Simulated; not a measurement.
# C2H2AlF: single points with varied inputs, part 2 of 2

Gaussian basis; the settings change from run to run.

**7. CAM-B3LYP/aug-cc-pVDZ**

Set apart from the defaults: density fitting with cc-pVTZ-jkfit.

The input, in.yaml:

```yaml
crystal:
  periodic: [false, false, false]
  atoms:
    - {symbol: F, position_ang: [-0.062037, -1.970705, 0.877656]}
    - {symbol: C, position_ang: [-0.143186, -0.758847, 0.334568]}
    - {symbol: C, position_ang: [0.881163, 0.038909, -0.060452]}
    - {symbol: Al, position_ang: [-0.780465, 0.835425, -0.361422]}
    - {symbol: H, position_ang: [1.952021, -0.142046, -0.016215]}
    - {symbol: H, position_ang: [-1.805397, 1.933365, -0.820335]}
basis:
  gaussian: {orbitals: aug-cc-pVDZ, fitting: {mean_field: cc-pVTZ-jkfit}}
hamiltonian: {xc: {name: CAM-B3LYP}}
```

The run is started by

```sh
dft run in.yaml --threads 2 --pin off --events-out ev --progress --plain --max-ram 4352MiB
```

The log of the run:

```text
Functional definition: CAM-B3LYP
  name "CAM-B3LYP"
  cite "Yanai, Tew & Handy, Chem. Phys. Lett. 393, 51 (2004) doi:10.1016/j.cplett.2004.06.011"
  cite "Iikura, Tsuneda, Yanai & Hirao, J. Chem. Phys. 115, 3540 (2001) doi:10.1063/1.1383587"
  cite "Becke, Phys. Rev. A 38, 3098 (1988) doi:10.1103/PhysRevA.38.3098"
  cite "Lee, Yang & Parr, Phys. Rev. B 37, 785 (1988) doi:10.1103/PhysRevB.37.785"
  cite "Vosko, Wilk & Nusair, Can. J. Phys. 58, 1200 (1980) doi:10.1139/p80-159"
  parameter alpha = 0.19
  parameter beta = 0.46
  parameter omega = 0.33/bohr
  parameter ac = 0.81
  # Exact exchange under (alpha + beta erf(omega r))/r, Becke's under what is left of 1/r.
  exchange = (1 - alpha - beta)*b88_x + beta*b88_x_sr(omega) + alpha*exact_x + beta*exact_x_lr(omega)
  correlation = (1 - ac)*vwn5_c + ac*lyp_c
418 factors; integrals over basis functions are off by at most 3.9e-1 eV
418 factors; integrals over basis functions are off by at most 3.5e-2 eV
mean field evaluation 1: about -11409.7621 eV, gradient 5.0e1 eV
mean field evaluation 2: about -11405.9144 eV, gradient 6.0e1 eV
mean field evaluation 4: about -11416.4857 eV, gradient 2.8e0 eV
mean field evaluation 8: about -11416.4988 eV, gradient 3.7e-2 eV
mean field evaluation 16: about -11416.4988 eV, gradient 3.1e-5 eV
mean field -11416.49879905 eV, -419.5485924844 hartree, gradient 3.1e-5 eV, S^2 0.000000; 0 other end points of the search recorded, 0 dependent functions left out
reference -11416.49894669 eV, -419.5485979101 hartree; 18, 18 occupied and 96, 96 virtual orbitals, 418 factors
Total energy: -11416.49894669 eV, -419.5485979101 hartree
```

Run time: 1.6 s. Hardware: 2 threads of Arm Neoverse V1, shared host.

**8. PBE/ANO-RCC-VTZP**

Options: unrestricted orbitals, D4 dispersion.

Changes to in.yaml since step 7:

```diff
@@ -10,3 +10,4 @@
 basis:
-  gaussian: {orbitals: aug-cc-pVDZ, fitting: {mean_field: cc-pVTZ-jkfit}}
-hamiltonian: {xc: {name: CAM-B3LYP}}
+  gaussian: {orbitals: ANO-RCC-VTZP}
+magnetization: {spin_polarized: true, initial_magnetization: 0}
+hamiltonian: {xc: {name: PBE}, dispersion: d4}
```

Same command.

The log of the run:

```text
Functional definition: PBE
  name "PBE"
  cite "Perdew, Burke & Ernzerhof, Phys. Rev. Lett. 77, 3865 (1996) doi:10.1103/PhysRevLett.77.3865"
  parent pbe
  parameter kappa = 0.804
  parameter beta = 0.06672455060314922
  exchange = pbe_x(kappa = kappa, mu = beta*pi^2/3)
  correlation = pbe_c(beta = beta)
1104 factors; their error is unknown
mean field evaluation 1: about -11415.5955 eV, gradient 4.7e1 eV
mean field evaluation 2: about -11343.9440 eV, gradient 1.0e2 eV
mean field evaluation 4: about -11424.1938 eV, gradient 2.3e1 eV
mean field evaluation 8: about -11426.7022 eV, gradient 1.6e-1 eV
mean field evaluation 16: about -11426.6725 eV, gradient 2.1e-4 eV
mean field -11426.67252001 eV, -419.9224698335 hartree, gradient 4.0e-5 eV, S^2 0.000000; 0 other end points of the search recorded, 0 dependent functions left out
reference -11426.67258184 eV, -419.9224721059 hartree; 18, 18 occupied and 134, 134 virtual orbitals, 1104 factors
Total energy: -11426.77183770 eV, -419.9261196915 hartree
Relativity: scalar
```

Wall time 4.7 s (2 threads of Arm Neoverse V1, shared host).

⟨S²⟩ 0.000.

**9. BHLYP/ANO-RCC-VTZP**

This run has charge -1, multiplicity 2, D4 dispersion.

Changes to in.yaml since step 8:

```diff
@@ -11,3 +11,5 @@
   gaussian: {orbitals: ANO-RCC-VTZP}
-magnetization: {spin_polarized: true, initial_magnetization: 0}
-hamiltonian: {xc: {name: PBE}, dispersion: d4}
+total_charge: -1
+magnetization: {spin_polarized: true, initial_magnetization: 1}
+hamiltonian: {xc: {name: BHLYP}, dispersion: d4}
+output: {forces: true}
```

The command is unchanged.

The log of the run:

```text
Functional definition: BHLYP
  name "BHLYP"
  cite "Becke, J. Chem. Phys. 98, 1372 (1993) doi:10.1063/1.464304"
  cite "Becke, Phys. Rev. A 38, 3098 (1988) doi:10.1103/PhysRevA.38.3098"
  cite "Lee, Yang & Parr, Phys. Rev. B 37, 785 (1988) doi:10.1103/PhysRevB.37.785"
  parameter a = 0.5
  exchange = (1 - a)*b88_x + a*exact_x
  correlation = lyp_c
1303 factors; their error is unknown
mean field evaluation 1: about -11427.2556 eV, gradient 3.4e1 eV
mean field evaluation 2: about -11423.7304 eV, gradient 4.7e1 eV
mean field evaluation 4: about -11432.2529 eV, gradient 3.0e0 eV
mean field evaluation 8: about -11432.2975 eV, gradient 1.2e-1 eV
mean field evaluation 16: about -11432.3229 eV, gradient 3.0e-3 eV
mean field evaluation 32: about -11432.2504 eV, gradient 5.2e-1 eV
mean field -11432.32294729 eV, -420.1301192060 hartree, gradient 8.9e-6 eV, S^2 0.757494; 3 other end points of the search recorded, 0 dependent functions left out
the calculation of the forces begins
reference -11432.32313035 eV, -420.1301259336 hartree; 19, 18 occupied and 133, 134 virtual orbitals, 1303 factors
Total energy: -11432.47831376 eV, -420.1358288185 hartree
Relativity: scalar
Atom 0 at    -0.062037    -1.970705     0.877656 Å, force     0.194337    -0.950231     0.421288 eV/Å
Atom 1 at    -0.143186    -0.758847     0.334568 Å, force     1.323069     1.263727    -0.615330 eV/Å
Atom 2 at     0.881163     0.038909    -0.060452 Å, force     0.027699    -1.415514     0.636686 eV/Å
Atom 3 at    -0.780465     0.835425    -0.361422 Å, force    -1.363569     1.250868    -0.516016 eV/Å
Atom 4 at     1.952021    -0.142046    -0.016215 Å, force    -0.228952    -0.086244     0.046820 eV/Å
Atom 5 at    -1.805397     1.933365    -0.820335 Å, force     0.047416    -0.062607     0.026552 eV/Å
Dipole moment:     0.429308    -0.566057     0.240049 e Å
```

Wall time 19 s (2 threads of Arm Neoverse V1, shared host); peak memory 0.63 GiB.

Largest force 1.930 eV/Å, ⟨S²⟩ 0.757.

**10. LC-wPBE/cc-pVTZ-DK**

This run has multiplicity 3, coordinates scaled by 1.05, density fitting with def2-universal-jkfit, the search for lower states set to light.

The input, in.yaml:

```yaml
crystal:
  periodic: [false, false, false]
  atoms:
    - {symbol: F, position_ang: [-0.065138, -2.069240, 0.921539]}
    - {symbol: C, position_ang: [-0.150345, -0.796789, 0.351296]}
    - {symbol: C, position_ang: [0.925221, 0.040855, -0.063475]}
    - {symbol: Al, position_ang: [-0.819488, 0.877196, -0.379493]}
    - {symbol: H, position_ang: [2.049622, -0.149148, -0.017025]}
    - {symbol: H, position_ang: [-1.895666, 2.030033, -0.861352]}
basis:
  gaussian: {orbitals: cc-pVTZ-DK, fitting: {mean_field: def2-universal-jkfit}}
magnetization: {spin_polarized: true, initial_magnetization: 2}
hamiltonian: {xc: {name: LC-wPBE}}
scf: {lower_state_search: light}
output: {forces: true}
```

Same command.

The log of the run:

```text
Functional definition: LC-wPBE
  name "LC-wPBE"
  cite "Vydrov & Scuseria, J. Chem. Phys. 125, 234109 (2006) doi:10.1063/1.2409292"
  cite "Heyd & Scuseria, J. Chem. Phys. 120, 7274 (2004) doi:10.1063/1.1668634"
  cite "Ernzerhof & Perdew, J. Chem. Phys. 109, 3313 (1998) doi:10.1063/1.476928"
  cite "Perdew, Burke & Ernzerhof, Phys. Rev. Lett. 77, 3865 (1996) doi:10.1103/PhysRevLett.77.3865"
  parent pbe
  parameter omega = 0.4/bohr
  exchange = pbe_x_sr(omega) + exact_x_lr(omega)
  correlation = pbe_c
391 factors; integrals over basis functions are off by at most 1.2e0 eV
391 factors; integrals over basis functions are off by at most 7.0e-4 eV
mean field evaluation 1: about -11419.3947 eV, gradient 3.0e1 eV
mean field evaluation 2: about -11420.5598 eV, gradient 2.7e1 eV
mean field evaluation 4: about -11424.4153 eV, gradient 1.5e0 eV
mean field evaluation 8: about -11424.4573 eV, gradient 2.0e-1 eV
mean field evaluation 16: about -11424.4681 eV, gradient 1.1e-2 eV
mean field evaluation 32: about -11424.9586 eV, gradient 4.8e-2 eV
mean field -11424.95982233 eV, -419.8595293547 hartree, gradient 9.8e-6 eV, S^2 2.014294; 6 other end points of the search recorded, 0 dependent functions left out
the calculation of the forces begins
reference -11424.95982234 eV, -419.8595293549 hartree; 19, 17 occupied and 133, 135 virtual orbitals, 391 factors
Total energy: -11424.95982234 eV, -419.8595293549 hartree
Relativity: scalar
Atom 0 at    -0.065138    -2.069240     0.921539 Å, force     0.180612     2.081764    -0.944048 eV/Å
Atom 1 at    -0.150345    -0.796789     0.351296 Å, force    -4.892979    -3.399146     1.701485 eV/Å
Atom 2 at     0.925221     0.040855    -0.063475 Å, force     5.683696     2.481209    -1.315498 eV/Å
Atom 3 at    -0.819488     0.877196    -0.379493 Å, force     0.079021    -0.802544     0.358773 eV/Å
Atom 4 at     2.049622    -0.149148    -0.017025 Å, force    -1.801309     0.407054    -0.120686 eV/Å
Atom 5 at    -1.895666     2.030033    -0.861352 Å, force     0.750959    -0.768337     0.319974 eV/Å
Dipole moment:    -0.181829     0.574605    -0.252514 e Å
```

Run time: 9.5 s. Hardware: 2 threads of Arm Neoverse V1, shared host; peak memory 0.27 GiB.

Largest force 6.340 eV/Å, dipole 3.14 D, ⟨S²⟩ 2.014.

**11. The runs in one table**

| level | charge | multiplicity | geometry | functions | energy (eV) | time |
| --- | --- | --- | --- | --- | --- | --- |
| wPBEh/x2c-TZVPPall | 1 | 2 | shaken, point charge | 163 | -11413.266 | 5.5 s |
| r2SCAN50/def2-SVP | 0 | 1 | shaken | 70 | -11407.022 | 3.4 s |
| HSE06/def2-mTZVP | 0 | 1 | shaken | 85 | -11396.516 | 4.7 s |
| B97M-V/6-31G* | 0 | 1 | relaxed | 68 | -11414.967 | 3.2 s |
| BLYP/def2-SVP | 0 | 1 | relaxed | 70 | -11411.296 | 3.1 s |
| CAM-B3LYP/aug-cc-pVDZ | 0 | 1 | relaxed | 114 | -11416.499 | 1.6 s |
| PBE/ANO-RCC-VTZP | 0 | 1 | relaxed | 152 | -11426.772 | 4.7 s |
| BHLYP/ANO-RCC-VTZP | -1 | 2 | relaxed | 152 | -11432.478 | 19 s |
| LC-wPBE/cc-pVTZ-DK | 0 | 3 | scaled | 152 | -11424.960 | 9.5 s |

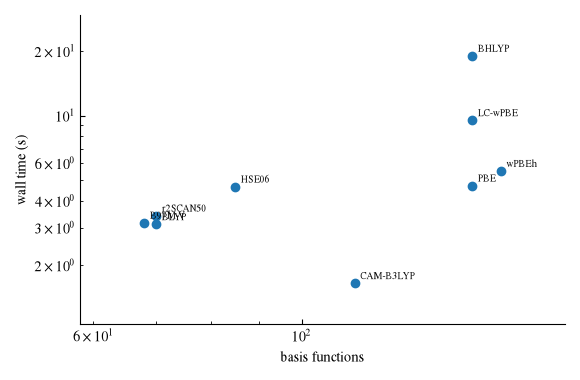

Wall time against the number of basis functions (shared host).

**12. Results**

This closing draws on all 2 parts.

| quantity | value |
| --- | --- |
| runs | 9 |
| quickest | CAM-B3LYP/aug-cc-pVDZ, 1.6 s |
| slowest | BHLYP/ANO-RCC-VTZP, 19 s |
| spread of total energies, same state and geometry | 15.5 eV |

What this shows: Run time spans a factor of 12, from CAM-B3LYP/aug-cc-pVDZ to BHLYP/ANO-RCC-VTZP. The jobs differ in tasks and options as well as level. The totals spread over 15 eV; they can't be compared across methods or bases. Some of these runs are scalar-relativistic and others not, which shifts the totals of all-electron atoms past neon by eV; core potentials, where a basis has them, take the core out of the total altogether.
